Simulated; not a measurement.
# GeS: density of states by element and shell

GeS (space group Pnma, No. 62); a = 10.481 Å, b = 3.646 Å and c = 4.299 Å. Calculated with the PBEsol functional (a plane-wave cutoff of 420 eV and 4 × 8 × 6 k-points); the density of states was taken on 4 × 12 × 10 k-points. The curves are smoothed (Gaussian, σ = 0.1 eV). Zero is the top of the valence band.

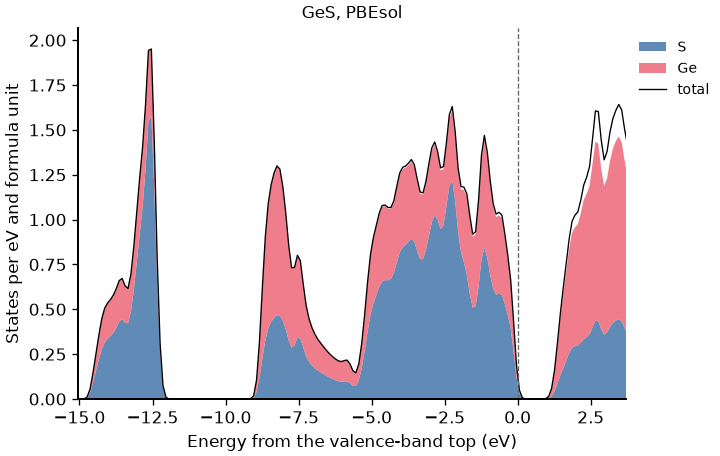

The uppermost 1 eV of the filled states is a mix of S 3p (56 %), Ge 4s (23 %) and Ge 4p (18 %). A gap of 1.1 eV follows; the lowest empty states (up to 1.5 eV above the edge) are a mix of Ge 4p (58 %) and S 3p (20 %). Two groups of filled states stand apart in the plot, 3.5 eV from each other: 8 electrons per formula unit between −8.8 and 0.0 eV (S 3p leads) and 2 electrons per formula unit between −14.4 and −12.3 eV (S 3s leads). The highest peak of filled states in the plot, at about −12.5 eV, is mostly S 3s (80 %) with Ge 4p (14 %).

PBEsol as a rule gives too small a gap.

Run time: 20 s on 4 threads of Arm Neoverse V1, shared host (SCF, fields at the nuclei and DOS, PBEsol, GeS, 8 atoms, k-mesh 4×8×6, cutoff 420 eV, dense mesh 4×12×10).
